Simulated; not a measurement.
## Ru_Al (0) in a 64-atom cell of AlH3 (R-3c)

Aim: the structure, spin and electronic states of Ru_Al in AlH3 (R-3c) with charge 0. The model is a cell of 64 host atoms with 1 Al taken out and 1 Ru put in.

Calculated with an electronic-structure code; plane-wave PAW DFT, PBEsol and r2SCAN; relaxation and single points of a defect supercell.

## Step 1: The structure

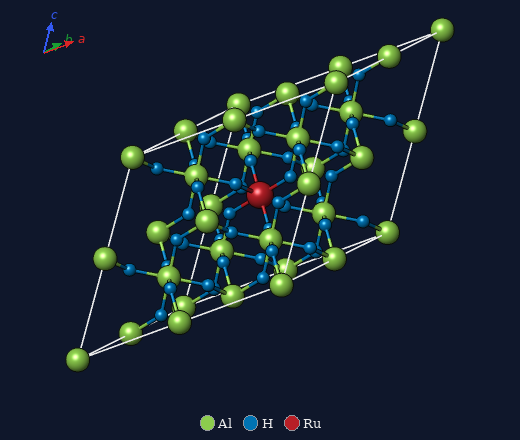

The cell as given, slightly off an axis (aluminium green, hydrogen blue, ruthenium red). Bonds to atoms that aren't drawn are left out. Some periodic images of atoms are drawn too.

The cell holds 64 atoms: 15 Al, 48 H and 1 Ru. Its edges and angles: a = 9.317 Å, b = 9.317 Å, c = 9.317 Å, α = 55.6°, β = 55.6°, γ = 55.6°. It derives from AlH3 (space group R-3c). Nearest the centre at fractional (0.500, 0.500, 0.500): Ru58 at 0.00 Å, H56 at 1.72 Å, H23 at 1.72 Å, H28 at 1.72 Å, H43 at 1.72 Å, H13 at 1.72 Å, H38 at 1.72 Å, H27 at 3.09 Å.

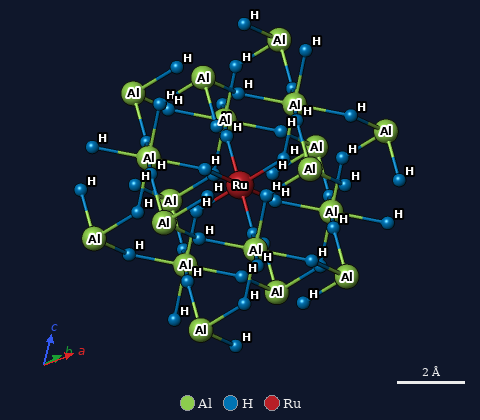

The atoms within 5 Å of the centre.

The host's dielectric constants go in as inputs: (4.97, 4.97, 5.17) for the electrons alone, (11.61, 11.61, 14.44) with the ions, computed on the host (DFPT, PBEsol).

The cell's shortest repeat is 8.7 Å.

The total moment is held at 1 μB.

## Step 2: Relaxing the atoms, PBEsol

Random displacements of about 0.08 Å break the site symmetry at the start, so that the relaxation can reach a distorted minimum if there is one. Forces are taken at the zone centre alone. The electron count is odd, so at least one spin is unpaired; this run locks the moment at 1 μB.

Contents of q0_M1.relax/input.yaml:

```yaml
crystal:
  lattice:
    - [4.34545329, 2.50884866, 7.8504545]
    - [-4.34545329, 2.50884866, 7.8504545]
    - [0.0, -5.01769722, 7.85045453]
  atoms:
    - { symbol: Al, position: [0.25, 0.25, 0.25] }
    - { symbol: Al, position: [0.0, 0.0, 0.0] }
    - { symbol: H, position: [0.20120597, 0.375, 0.04879403] }
    - { symbol: H, position: [0.375, 0.04879403, 0.20120597] }
    - { symbol: H, position: [0.45120597, 0.29879403, 0.125] }
    - { symbol: H, position: [0.125, 0.45120597, 0.29879403] }
    - { symbol: H, position: [0.29879403, 0.125, 0.45120597] }
    - { symbol: H, position: [0.04879403, 0.20120597, 0.375] }
    - { symbol: Al, position: [0.25, 0.25, 0.75] }
    - { symbol: Al, position: [0.0, 0.0, 0.5] }
    - { symbol: H, position: [0.20120597, 0.375, 0.54879403] }
    - { symbol: H, position: [0.375, 0.04879403, 0.70120597] }
    - { symbol: H, position: [0.45120597, 0.29879403, 0.625] }
    - { symbol: H, position: [0.125, 0.45120597, 0.79879403] }
    - { symbol: H, position: [0.29879403, 0.125, 0.95120597] }
    - { symbol: H, position: [0.04879403, 0.20120597, 0.875] }
    - { symbol: Al, position: [0.25, 0.75, 0.25] }
    - { symbol: Al, position: [0.0, 0.5, 0.0] }
    - { symbol: H, position: [0.20120597, 0.875, 0.04879403] }
    - { symbol: H, position: [0.375, 0.54879403, 0.20120597] }
    - { symbol: H, position: [0.45120597, 0.79879403, 0.125] }
    - { symbol: H, position: [0.125, 0.95120597, 0.29879403] }
    - { symbol: H, position: [0.29879403, 0.625, 0.45120597] }
    - { symbol: H, position: [0.04879403, 0.70120597, 0.375] }
    - { symbol: Al, position: [0.25, 0.75, 0.75] }
    - { symbol: Al, position: [0.0, 0.5, 0.5] }
    - { symbol: H, position: [0.20120597, 0.875, 0.54879403] }
    - { symbol: H, position: [0.375, 0.54879403, 0.70120597] }
    - { symbol: H, position: [0.45120597, 0.79879403, 0.625] }
    - { symbol: H, position: [0.125, 0.95120597, 0.79879403] }
    - { symbol: H, position: [0.29879403, 0.625, 0.95120597] }
    - { symbol: H, position: [0.04879403, 0.70120597, 0.875] }
    - { symbol: Al, position: [0.75, 0.25, 0.25] }
    - { symbol: Al, position: [0.5, 0.0, 0.0] }
    - { symbol: H, position: [0.70120597, 0.375, 0.04879403] }
    - { symbol: H, position: [0.875, 0.04879403, 0.20120597] }
    - { symbol: H, position: [0.95120597, 0.29879403, 0.125] }
    - { symbol: H, position: [0.625, 0.45120597, 0.29879403] }
    - { symbol: H, position: [0.79879403, 0.125, 0.45120597] }
    - { symbol: H, position: [0.54879403, 0.20120597, 0.375] }
    - { symbol: Al, position: [0.75, 0.25, 0.75] }
    - { symbol: Al, position: [0.5, 0.0, 0.5] }
    - { symbol: H, position: [0.70120597, 0.375, 0.54879403] }
    - { symbol: H, position: [0.875, 0.04879403, 0.70120597] }
    - { symbol: H, position: [0.95120597, 0.29879403, 0.625] }
    - { symbol: H, position: [0.625, 0.45120597, 0.79879403] }
    - { symbol: H, position: [0.79879403, 0.125, 0.95120597] }
    - { symbol: H, position: [0.54879403, 0.20120597, 0.875] }
    - { symbol: Al, position: [0.75, 0.75, 0.25] }
    - { symbol: Al, position: [0.5, 0.5, 0.0] }
    - { symbol: H, position: [0.70120597, 0.875, 0.04879403] }
    - { symbol: H, position: [0.875, 0.54879403, 0.20120597] }
    - { symbol: H, position: [0.95120597, 0.79879403, 0.125] }
    - { symbol: H, position: [0.625, 0.95120597, 0.29879403] }
    - { symbol: H, position: [0.79879403, 0.625, 0.45120597] }
    - { symbol: H, position: [0.54879403, 0.70120597, 0.375] }
    - { symbol: Al, position: [0.75, 0.75, 0.75] }
    - { symbol: Ru, position: [0.5, 0.5, 0.5], spin: 1.0 }
    - { symbol: H, position: [0.70120597, 0.875, 0.54879403] }
    - { symbol: H, position: [0.875, 0.54879403, 0.70120597] }
    - { symbol: H, position: [0.95120597, 0.79879403, 0.625] }
    - { symbol: H, position: [0.625, 0.95120597, 0.79879403] }
    - { symbol: H, position: [0.79879403, 0.625, 0.95120597] }
    - { symbol: H, position: [0.54879403, 0.70120597, 0.875] }
  host:
    repeats: [2, 2, 2]
    atoms:
      - { symbol: Al, position: [0.5, 0.5, 0.5] }
      - { symbol: Al, position: [0.0, 0.0, 0.0] }
      # ... 6 more atoms of the perfect host
basis:
  ecutwfc: 420
  xc_grid: 2
hamiltonian:
  xc: pbesol
kpoints:
  mp_grid: { grid: [1, 1, 1] }
magnetization:
  spin_polarized: true
  initial_magnetization: 1
  spin_locking: { lock_magnetization: hard }
scf:
  occupations: { method: fixed }
  max_iter: 100
output:
  forces: true
  charged_corrections:
    epsilon: [4.97, 4.97, 5.17]
    static_epsilon: [11.61, 11.61, 14.44]
    defect_position: [0.5, 0.5, 0.5]
relax:
  f_tol: 0.01
  max_steps: 80
  random_displacement: { amplitude: 0.08, seed: 7912 }
checkpoint:
  write: "../q0_M1.relax.run"
  compress: false
  write_wavefunctions: true
  write_every: 100000
```

On the command line:

```bash
$ dft run input.yaml --threads 2 --pin off --max-ram 3768MiB --backend cpu --events-out ev --progress --plain --runs-dir out
```

Numbers of over 12 decimals in the logs are rounded to 6 here.

Log:

```text
[... repeated set-up lines and file paths are left out, and long positions are rounded to six places ...]
Engine: dft, aarch64-unknown-linux-gnu
Pseudopotentials: kind: paw
Pseudopotential: Al, paw, valence charge 3, recommended cutoff 420 eV (normal), Al.paw
Pseudopotential: H, paw, valence charge 1, recommended cutoff 420 eV (normal), H.paw
Pseudopotential: Ru, paw, valence charge 16, recommended cutoff 420 eV (normal), Ru.paw
Functional definition: PBEsol
  exchange = pbesol_x
  correlation = pbesol_c
Crystal: 64 atoms, lattice volume = 513.518 Å³
Basis set: ecut = 420 eV, 10017 PW (Γ), exchange–correlation on 128×128×128 points (8 copies of the dense FFT grid, shifted against one another)
Bands: 119, of which v1, the nominal top of the filled ones, is band 55 counted from 1 (54 counted from 0)
Symmetry: 1 space group operations
k-points: 1
Non-local potential: Al, projectors of the file, l = 0: 2, l = 1: 2, l = 2: 1
Non-local potential: H, projectors of the file, l = 0: 2, l = 1: 1
Non-local potential: Ru, projectors of the file, l = 0: 3, l = 1: 2, l = 2: 2, l = 3: 1
PAW form: soft (Blöchl's): semilocal exchange-correlation on the pseudo side does not see the compensation charge
PAW frozen core: Al, regenerated for the run's functional, and the local potential with it (the file was generated under x = pbe(κ = 0.804, μ = 0.219515), c = pbe(β = 0.066725))
PAW frozen core: Ru, regenerated for the run's functional, and the local potential with it (the file was generated under x = pbe(κ = 0.804, μ = 0.219515), c = pbe(β = 0.066725))
PAW one-centre angular grid: Al, 110 points (default); XC on 64 Gauss nodes
PAW one-centre angular grid: H, 110 points (default); XC on 64 Gauss nodes
PAW one-centre angular grid: Ru, 590 points (default); XC on 64 Gauss nodes
Initial density: superposition of atomic densities (chi_scale 0.1, normalization cell, long waves kept (reshape's long-wave potential 0.11 eV rms))
Starting moments: Σ|m| = 1 μB on 1 of 64 sites
Initial wavefunctions: pseudopotential atomic-orbital guess
Functional: x = pbesol(κ = 0.804, μ = 0.123457), c = pbesol(β = 0.046)
SCF iter   1: F=—  HF=-14451.668169 eV  |F-HF|=—  |Δ(HF+E_count)|=         —  Δρ=7.16e-2 (↑7.16e-2 ↓6.18e-2)  dr2=1.77e2  dr2_m=2.74e-1  M=1.000 μB ∫|m|=1.192 μB  β_m=0.30  ethr=3.10e-3  ⟨swp⟩=5.5  Hψ=765  notcnv=0  defer=120
preconditioner: auto → Resta (q_TF=auto, 2.107 Å⁻¹)  ε∞=3.0  [insulator: Δε(μ)=0.017 eV  Ē_g=11.666 eV  n_scr=70 (ndim 8)  ℏωp=16.5 eV  f_vac=0.000  ε∞_Penn≈3.0]
spin=Collinear: Resta preconditioning applied to the charge; magnetization (m = ρ↑ − ρ↓) channel mixes plain (no charge-response kernel on spin).
SCF iter   2: F=—  HF=-14442.869828 eV  |F-HF|=—  |Δ(HF+E_count)|=    8.80e0  Δρ=4.70e-2 (↑3.70e-2 ↓4.70e-2)  dr2=6.04e1  dr2_m=3.42e-1  M=1.000 μB ∫|m|=1.105 μB  β_m=0.26  ethr=3.10e-3  ⟨swp⟩=4.0  Hψ=516  notcnv=0  defer=124
SCF iter   3: F=—  HF=-14434.698120 eV  |F-HF|=—  |Δ(HF+E_count)|=    8.17e0  Δρ=2.69e-2 (↑2.62e-2 ↓2.69e-2)  dr2=1.25e1  dr2_m=1.52e-1  M=1.000 μB ∫|m|=1.101 μB  β_m=0.35  ethr=3.10e-3  ⟨swp⟩=3.0  Hψ=380  notcnv=0  defer=119
SCF iter   4: F=—  HF=-14432.115547 eV  |F-HF|=—  |Δ(HF+E_count)|=    2.58e0  Δρ=2.10e-2 (↑1.33e-2 ↓2.10e-2)  dr2=4.82e0  dr2_m=2.95e-1  M=1.000 μB ∫|m|=1.230 μB  β_m=0.50  ethr=3.10e-3  ⟨swp⟩=4.0  Hψ=391  notcnv=0  defer=120
SCF iter   5: F=—  HF=-14431.591374 eV  |F-HF|=—  |Δ(HF+E_count)|=   5.24e-1  Δρ=7.44e-3 (↑7.44e-3 ↓7.40e-3)  dr2=3.11e0  dr2_m=3.05e-2  M=1.000 μB ∫|m|=1.303 μB  β_m=0.48  ethr=3.10e-3  ⟨swp⟩=3.0  Hψ=364  notcnv=0  defer=123
SCF iter   6: F=—  HF=-14431.236238 eV  |F-HF|=—  |Δ(HF+E_count)|=   3.55e-1  Δρ=4.68e-3 (↑4.21e-3 ↓4.68e-3)  dr2=9.59e-1  dr2_m=1.65e-2  M=1.000 μB ∫|m|=1.243 μB  β_m=0.74  ethr=2.85e-3  ⟨swp⟩=2.0  Hψ=130  notcnv=0  defer=116
SCF iter   7: F=—  HF=-14431.081774 eV  |F-HF|=—  |Δ(HF+E_count)|=   1.54e-1  Δρ=1.50e-3 (↑5.46e-4 ↓1.50e-3)  dr2=7.33e-3  dr2_m=2.29e-3  M=1.000 μB ∫|m|=1.180 μB  β_m=0.75  ethr=8.80e-4  ⟨swp⟩=2.5  Hψ=265  notcnv=0  defer=124
SCF iter   8: F=—  HF=-14431.083015 eV  |F-HF|=—  |Δ(HF+E_count)|=   1.24e-3  Δρ=9.99e-4 (↑2.29e-4 ↓9.99e-4)  dr2=3.21e-3  dr2_m=1.17e-3  M=1.000 μB ∫|m|=1.179 μB  β_m=0.85  ethr=6.73e-6  ⟨swp⟩=2.0  Hψ=233  notcnv=0  defer=125
SCF iter   9: F=—  HF=-14431.083214 eV  |F-HF|=—  |Δ(HF+E_count)|=   1.99e-4  Δρ=6.78e-4 (↑1.16e-4 ↓6.78e-4)  dr2=1.51e-3  dr2_m=5.45e-4  M=1.000 μB ∫|m|=1.178 μB  β_m=0.93  ethr=2.94e-6  ⟨swp⟩=2.0  Hψ=177  notcnv=0  defer=124
SCF iter  10: F=—  HF=-14431.083431 eV  |F-HF|=—  |Δ(HF+E_count)|=   2.17e-4  Δρ=4.98e-4 (↑1.68e-5 ↓4.98e-4)  dr2=4.57e-4  dr2_m=2.91e-4  M=1.000 μB ∫|m|=1.176 μB  β_m=0.96  ethr=1.38e-6  ⟨swp⟩=2.0  Hψ=241  notcnv=0  defer=122
SCF iter  11: F=—  HF=-14431.083473 eV  |F-HF|=—  |Δ(HF+E_count)|=   4.20e-5  Δρ=3.27e-4 (↑1.58e-5 ↓3.27e-4)  dr2=2.22e-4  dr2_m=1.24e-4  M=1.000 μB ∫|m|=1.176 μB  β_m=0.98  ethr=4.19e-7  ⟨swp⟩=2.0  Hψ=230  notcnv=0  defer=122
SCF iter  12: F=—  HF=-14431.083506 eV  |F-HF|=—  |Δ(HF+E_count)|=   3.30e-5  Δρ=5.75e-5 (↑5.75e-5 ↓4.89e-5)  dr2=8.73e-5  dr2_m=1.79e-6  M=1.000 μB ∫|m|=1.176 μB  β_m=0.81  ethr=2.03e-7  ⟨swp⟩=2.5  Hψ=235  notcnv=0  defer=124
SCF iter  13: F=—  HF=-14431.083495 eV  |F-HF|=—  |Δ(HF+E_count)|=   1.05e-5  Δρ=4.14e-5 (↑5.63e-6 ↓4.14e-5)  dr2=6.79e-6  dr2_m=2.20e-6  M=1.000 μB ∫|m|=1.176 μB  β_m=0.85  ethr=8.01e-8  ⟨swp⟩=2.0  Hψ=229  notcnv=0  defer=124
SCF iter  14: F=—  HF=-14431.083496 eV  |F-HF|=—  |Δ(HF+E_count)|=   3.27e-7  Δρ=8.55e-6 (↑2.18e-6 ↓8.55e-6)  dr2=1.66e-7  dr2_m=1.01e-7  M=1.000 μB ∫|m|=1.176 μB  β_m=0.90  ethr=2.29e-9  ⟨swp⟩=4.5  Hψ=576  notcnv=0
SCF iter  15: F=-14431.083496 eV  HF=-14431.083496 eV  |F-HF|=5.78e-9  |Δ(HF+E_count)|=   3.65e-8  Δρ=4.33e-6 (↑4.63e-7 ↓4.33e-6)  dr2=3.64e-8  dr2_m=2.30e-8  M=1.000 μB ∫|m|=1.176 μB  ethr=1.52e-10  ⟨swp⟩=3.5  Hψ=464  notcnv=0
SCF 1 converged in 15 iterations: F = -14431.083496 eV  dr2 = 3.64e-8
  greatest PAW one-centre occupation: 0.999 electrons in one spin orbital (limit 2), on the Ru atom at site 57 (counted from 0), in its partial waves of l = 0
relax step   1: F+E_penalty+E_count = -14431.08349569 eV  Δ(F+E_penalty+E_count) = +0.000e0 eV  max|allowed force component| = 1.843e0 eV/Å  Δτ_max = 0.0000 Å  (15 SCF iters, dr2 threshold 2.50e-6 eV, accepted)
[... the SCF cycles and remarks between the steps are left out from here to the last step ...]
relax step   2: F+E_penalty+E_count = -14432.57256744 eV  Δ(F+E_penalty+E_count) = -1.489e0 eV  max|allowed force component| = 5.929e-1 eV/Å  Δτ_max = 0.1950 Å  (8 SCF iters, dr2 threshold 1.00e-4 eV, accepted)
[...]
relax step   7: F+E_penalty+E_count = -14432.83352468 eV  Δ(F+E_penalty+E_count) = -2.908e-4 eV  max|allowed force component| = 1.753e-2 eV/Å  Δτ_max = 0.0093 Å  (7 SCF iters, accepted)
relax step   8: F+E_penalty+E_count = -14432.83390403 eV  Δ(F+E_penalty+E_count) = -3.794e-4 eV  max|allowed force component| = 3.867e-2 eV/Å  Δτ_max = 0.0137 Å  (9 SCF iters, accepted)
relax step   9: F+E_penalty+E_count = -14432.83537898 eV  Δ(F+E_penalty+E_count) = -1.475e-3 eV  max|allowed force component| = 8.277e-2 eV/Å  Δτ_max = 0.0413 Å  (9 SCF iters, dr2 threshold 1.50e-6 eV, accepted)
relax step  10: F+E_penalty+E_count = -14432.83779640 eV  Δ(F+E_penalty+E_count) = -2.417e-3 eV  max|allowed force component| = 7.989e-2 eV/Å  Δτ_max = 0.0417 Å  (7 SCF iters, dr2 threshold 6.85e-6 eV, accepted)
relax step  11: F+E_penalty+E_count = -14432.74530721 eV  Δ(F+E_penalty+E_count) = +9.249e-2 eV  max|allowed force component| = 1.234e0 eV/Å  Δτ_max = 0.1951 Å  (8 SCF iters, dr2 threshold 5.95e-6 eV, rejected (line search))
relax step  12: F+E_penalty+E_count = -14432.84809932 eV  Δ(F+E_penalty+E_count) = -1.030e-2 eV  max|allowed force component| = 2.083e-1 eV/Å  Δτ_max = 0.0975 Å  (10 SCF iters, accepted)
relax step  13: F+E_penalty+E_count = -14432.85520062 eV  Δ(F+E_penalty+E_count) = -7.101e-3 eV  max|allowed force component| = 3.626e-1 eV/Å  Δτ_max = 0.0825 Å  (7 SCF iters, dr2 threshold 4.04e-5 eV, accepted)
relax step  14: F+E_penalty+E_count = -14432.86987163 eV  Δ(F+E_penalty+E_count) = -1.467e-2 eV  max|allowed force component| = 3.055e-1 eV/Å  Δτ_max = 0.0367 Å  (6 SCF iters, dr2 threshold 1.00e-4 eV, accepted)
relax step  15: F+E_penalty+E_count = -14432.88866996 eV  Δ(F+E_penalty+E_count) = -1.880e-2 eV  max|allowed force component| = 3.005e-1 eV/Å  Δτ_max = 0.1187 Å  (7 SCF iters, dr2 threshold 6.63e-5 eV, accepted)
relax step  16: F+E_penalty+E_count = -14432.89871386 eV  Δ(F+E_penalty+E_count) = -1.004e-2 eV  max|allowed force component| = 7.410e-2 eV/Å  Δτ_max = 0.0489 Å  (7 SCF iters, dr2 threshold 6.41e-5 eV, accepted)
relax step  17: F+E_penalty+E_count = -14432.83946835 eV  Δ(F+E_penalty+E_count) = +5.925e-2 eV  max|allowed force component| = 7.466e-1 eV/Å  Δτ_max = 0.2000 Å  (9 SCF iters, dr2 threshold 3.43e-7 eV, rejected (line search))
relax step  18: F+E_penalty+E_count = -14432.90210275 eV  Δ(F+E_penalty+E_count) = -3.389e-3 eV  max|allowed force component| = 3.123e-2 eV/Å  Δτ_max = 0.0276 Å  (9 SCF iters, accepted)
relax step  19: F+E_penalty+E_count = -14432.90245121 eV  Δ(F+E_penalty+E_count) = -3.485e-4 eV  max|allowed force component| = 2.725e-2 eV/Å  Δτ_max = 0.0142 Å  (8 SCF iters, accepted)
relax step  20: F+E_penalty+E_count = -14432.90266039 eV  Δ(F+E_penalty+E_count) = -2.092e-4 eV  max|allowed force component| = 5.601e-3 eV/Å  Δτ_max = 0.0045 Å  (7 SCF iters, dr2 threshold 1.32e-7 eV, accepted)
iter 1 solved again at ethr=1.00e-12 eV; its pass at ethr=3.10e-3 eV (dr2=6.52e-10 eV) is discarded
SCF iter   1: F=—  HF=-14432.902660 eV  |F-HF|=—  |Δ(HF+E_count)|=         —  Δρ=3.22e-7 (↑1.80e-7 ↓3.22e-7)  dr2=5.91e-10  dr2_m=1.95e-10  M=1.000 μB ∫|m|=1.133 μB  β_m=0.30  ethr=1.00e-12  ⟨swp⟩=2.5  Hψ=689  notcnv=0  defer=111
SCF iter   2: F=-14432.902660 eV  HF=-14432.902660 eV  |F-HF|=1.64e-11  |Δ(HF+E_count)|=  3.27e-11  Δρ=2.32e-7 (↑1.44e-7 ↓2.32e-7)  dr2=2.45e-10  dr2_m=1.14e-10  M=1.000 μB ∫|m|=1.133 μB  ethr=1.00e-12  ⟨swp⟩=1.5  Hψ=298  notcnv=0
SCF 21 converged in 2 iterations: F = -14432.902660 eV  dr2 = 2.45e-10
relax step  21: F+E_penalty+E_count = -14432.90266039 eV  Δ(F+E_penalty+E_count) = -1.692e-10 eV  max|allowed force component| = 5.616e-3 eV/Å  Δτ_max = 0.0000 Å  (2 SCF iters, accepted)
NSCF: frozen V_eff on 1 k-points
the band table was solved once a step of the walk had ended and its energy, with any forces and stress, was formed, with the checks that follow a solve (1587 applications of the Hamiltonian). They found nothing against the state; [...]
SCF converged after 2 iterations
Magnetization: 1.0000 μB (55.0000 up, 54.0000 down)
Absolute magnetization: 1.1295 μB (∫|ρ↑−ρ↓|, with the PAW one-centre terms)
Spin contamination: 0.0034 ħ² per cell (⟨S²⟩ above its minimum at these occupations)
Per-site moments (μB) at R_I (Å): [(-7.422901618088418e-5, 0.715737), (0.000352258, 0.708853), (0.00165675, 0.720430), [... 61 left out ...]
Free energy (F): -14432.902660 eV
Harris-Foulkes:  -14432.902660 eV  (|F-HF|=1.64e-11)
Internal energy: -14432.902660 eV  (E = F + TS)
E sigma→0 (E₀):  -14432.902660 eV
Fermi energy:    2.420484 (↑ 2.280443, ↓ 2.420484) eV
--- Per-component energies (eV) ---
  E_band       = -490.338818
  E_kinetic    = 1532.157781
  E_local      = -3995.763920  (includes V_loc(G=0)·N_el)
  E_nonlocal   = 557.201878
  E_hartree    = 1476.999247
  E_xc         = -1206.736367
  E_vxc        = -1232.602489  (∫ρ·V_xc dr)
  E_paw        = -10242.654802  (= ΣΔE_a)
  E_vpaw       = -305.270693  (= ΣTr[D̂ρ^β])
  E_aug_tail   = -0.059843  (compensation charges beyond the density's cutoff)
  E_ewald      = -2554.587015
  E_core_change = 0.540381  (= ΣΔE_core)
  E_smearing   = -0.000000  (= −TS)
  E_closure    = -0.000000  (closes the sum)
  Σ components = -14432.902660   (vs F -14432.902660, Δ=0.00e0)
--- Forces (eV/Å), atoms counted from 1 ---
  atom   1  Al    -0.00015115    -0.00033039    -0.00063595
  atom   2  Al     0.00075593    -0.00281915     0.00274636
  [... 10 atoms left out ...]
  atom  13  H     -0.00127717     0.00119671     0.00201535
  [... 9 atoms left out ...]
  atom  23  H     -0.00056139    -0.00107079    -0.00420803
  [... 3 atoms left out ...]
  atom  27  H      0.00106207    -0.00039782    -0.00025736
  atom  28  H     -0.00083961     0.00064016    -0.00068454
  [... 9 atoms left out ...]
  atom  38  H     -0.00127889     0.00119686    -0.00082639
  [... 4 atoms left out ...]
  atom  43  H      0.00233962    -0.00315670    -0.00112329
  [... 4 atoms left out ...]
  atom  48  H     -0.00027665     0.00046049     0.00086004
  [... 3 atoms left out ...]
  atom  52  H     -0.00165018    -0.00052701     0.00174156
  [... 3 atoms left out ...]
  atom  56  H     -0.00287701     0.00064925     0.00106179
  [... 1 atom left out ...]
  atom  58  Ru     0.00397455     0.00561576     0.00421049
  [... 6 atoms left out ...]
  max |Σ_I F_I| component: 2.62e-5 eV/Å
--- Band table (eV) ---
  k-point 0 ↑: bands = ["-69.2059", "-39.4981", "-39.3988", "-38.9119", [... 111 left out ...] "13.2192", "13.3165", "13.3516", "13.6252"]
  k-point 0 ↓: bands = ["-68.7553", "-38.8849", "-38.7934", "-38.7056", [... 111 left out ...] "13.2334", "13.3323", "13.3757", "13.6803"]
--- Relaxed structure (21 steps of the walk, 19 accepted, 0 SCFs on fresh bases) ---
  F+E_penalty+E_count = -14432.90266039 eV   max|allowed force component| = 5.616e-3 eV/Å
  atoms:
    - { symbol: Al, position: [0.251259, 0.249529, 0.250548] }
    - { symbol: Al, position: [0.001112, -0.002019, 0.002206] }
    [... 10 atoms left out ...]
    - { symbol: H, position: [0.459160, 0.288219, 0.623673] }
    [... 9 atoms left out ...]
    - { symbol: H, position: [0.305834, 0.646960, 0.461926] }
    [... 3 atoms left out ...]
    - { symbol: H, position: [0.201004, 0.894368, 0.545892] }
    - { symbol: H, position: [0.377027, 0.532622, 0.696152] }
    [... 9 atoms left out ...]
    - { symbol: H, position: [0.622544, 0.468271, 0.282644] }
    [... 4 atoms left out ...]
    - { symbol: H, position: [0.681947, 0.422874, 0.552758] }
    [... 4 atoms left out ...]
    - { symbol: H, position: [0.542359, 0.202621, 0.894296] }
    [... 3 atoms left out ...]
    - { symbol: H, position: [0.901299, 0.542261, 0.198285] }
    [... 3 atoms left out ...]
    - { symbol: H, position: [0.551934, 0.686349, 0.363280] }
    [... 1 atom left out ...]
    - { symbol: Ru, position: [0.507894, 0.486980, 0.494431] }
    [... 6 atoms left out ...]
```

Run time: 2.3 min. Hardware: 2 threads of Arm Neoverse V2, shared host; peak memory 0.74 GiB.

[end of part 1 of 2]

[Logs are printed without paths, hosts, clocks, repeated set-up lines and the standing remarks that a program may print on its own settings, such as how far it seeks lower states.]

[Hosts, paths, dates, database ids (printed as entryN), source tags and the programs' standing remarks are cut or masked in the printed files.]

[A defect's name tells the site on which it was built; relaxed atoms can leave that site.]

[For some hosts the program warned that the k-mesh of the response run may be too coarse for force constants and the static dielectric constant; such warnings are not shown here.]
